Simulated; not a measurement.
# Bands of CdS along high-symmetry lines

Greenockite (CdS) in the hexagonal space group P6₃mc, a = 4.207 Å and c = 6.702 Å. The bands below were computed with r²SCAN (a plane-wave cutoff of 500 eV and 6 × 6 × 4 k-points). Dots are the computed points. Zero is the top of the valence band.

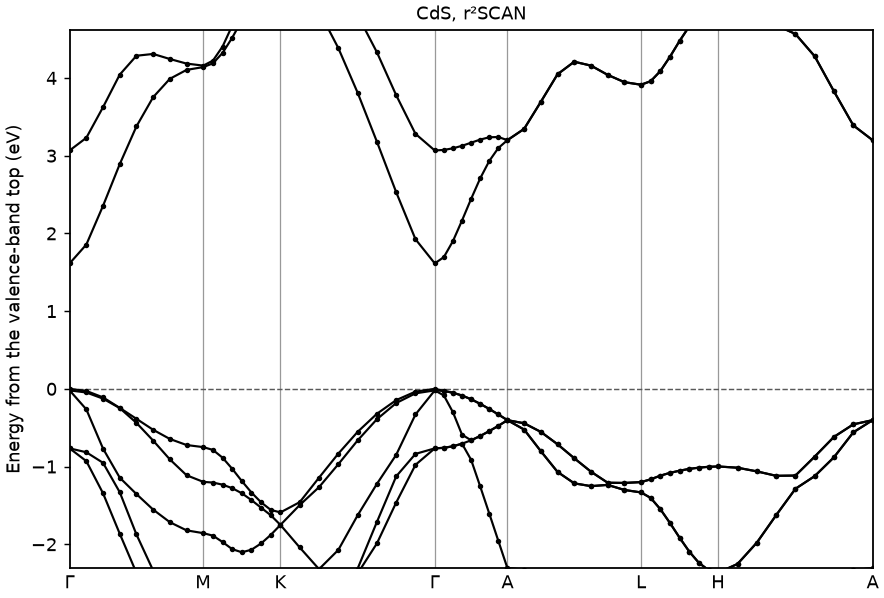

Both band edges lie at Γ on this path. The gap is 1.61 eV and direct on this path, to within 0.01 eV. Spin–orbit coupling isn't included.

Measured cost: 21 s on 4 threads of Arm Neoverse V1, shared host (SCF, dense-mesh levels and bands, from a saved state, r2SCAN, CdS, 4 atoms, k-mesh 6×6×4, cutoff 500 eV, dense mesh 12×12×6). The earlier runs whose files it reads are not counted.
